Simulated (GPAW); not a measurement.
TePb

The calculation's input:

```
from ase import Atoms
from ase.dft.bandgap import bandgap
from ase.io import write
from ase.units import Bohr, GPa
from gpaw import GPAW, PW
from gpaw.elf import elf_from_dft_calculation

atoms = Atoms(['Pb', 'Te'],
              cell=[[4.002287, 0.0, 0.0],
                    [0.0, 4.002287, 0.0],
                    [0.0, 0.0, 4.002287]],
              scaled_positions=[[0.0, 0.0, 0.0],
                                [0.5, 0.5, 0.5]],
              pbc=True)

calc = GPAW(mode=PW(600),
            xc='PBE',
            kpts={'size': (7, 7, 7), 'gamma': True},
            occupations={'name': 'methfessel-paxton', 'order': 0, 'width': 0.013000000000000001},
            nbands=19,
            convergence={'density': 1e-05, 'energy': 1e-05},
            maxiter=150,
            txt='gpaw.txt')
atoms.calc = calc
energy = atoms.get_potential_energy()
forces = atoms.get_forces()
stress = atoms.get_stress()
calc.write('gs.gpw')
write('result.traj', atoms)
print(f'Energy: {energy:.6f} eV')
print('Forces (eV/A):')
print(forces.round(4))
print('Stress (GPa):', (stress / GPa).round(3))
print('Fermi level:', round(calc.get_fermi_level(), 4), 'eV')
print(f'Gap: {bandgap(calc)[0]:.4f} eV, direct: {bandgap(calc, direct=True)[0]:.4f} eV')

# fields on the real-space grid
write('density.cube', atoms, data=calc.get_pseudo_density() * Bohr**3)
write('potential.cube', atoms, data=calc.get_electrostatic_potential())
write('elf.cube', atoms, data=elf_from_dft_calculation(calc).data)
```

Launched as:

```sh
OMP_NUM_THREADS=1 python run.py
```

Below, planes, directions and counts refer to the conventional cell (a = 4.00 Å, b = 4.00 Å, c = 4.00 Å, α = 90.00°, β = 90.00°, γ = 90.00°).

Space group Pm-3m; a structure from a database of computed crystals, not necessarily the ambient phase.

Theory: GPAW, GPAW Kohn-Sham DFT of a periodic cell, PBE, GPAW PAW data sets (gpaw-data 1.2.1).

In a PAW calculation such maps are meaningful between the atoms, not at the nuclei.

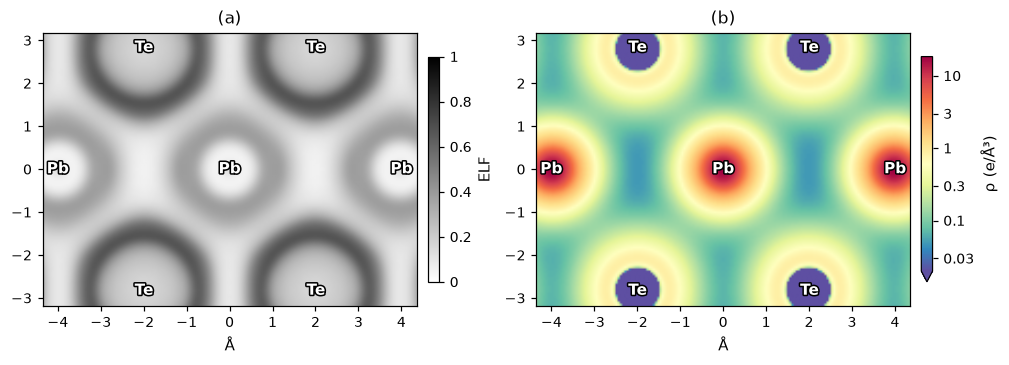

Figure 1. (a) electron localisation function; (b) valence pseudo-density on the (011) plane of the conventional cell.

### Interpret the plot.

Atoms in the plane: Pb and Te. Te–Pb (3.47 Å): ρ is about 0.14 e/Å³ halfway; the ELF peaks at about 0.65 in the valence shell of Te, 1.3 Å from its nucleus, and drops to about 0.20 between the two atoms. Between the atoms the lowest density in this plane is 0.05 e/Å³.

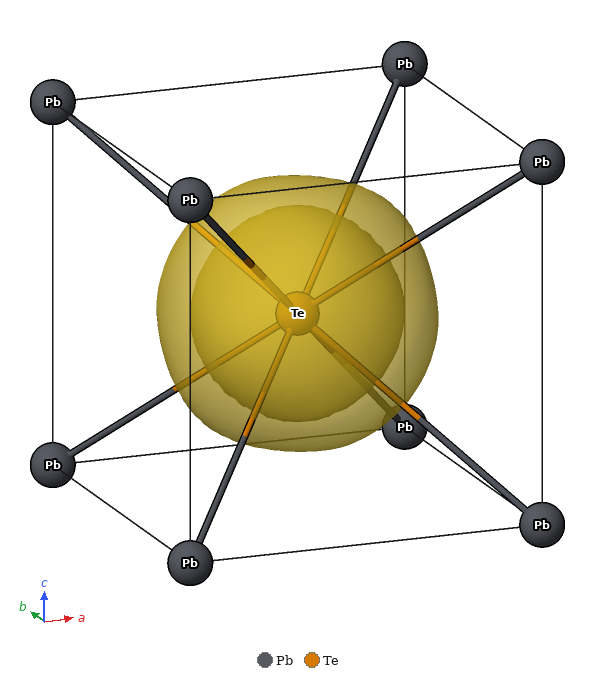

Figure 2. Isosurface of the ELF at 0.55 (yellow), seen slightly off an axis. Core shells and regions of very low density are left out. Sticks mark near contacts.

### Describe the localisation domains.

The ELF exceeds this value in one region wrapped around Te (its valence shell), counted in one cell of 2 atoms. Regions shared between cells count once.

The PBE single point behind this (2 atoms in its input) took 17 s on one thread of Arm Neoverse V1. The host was shared with other jobs, which can slow a run.
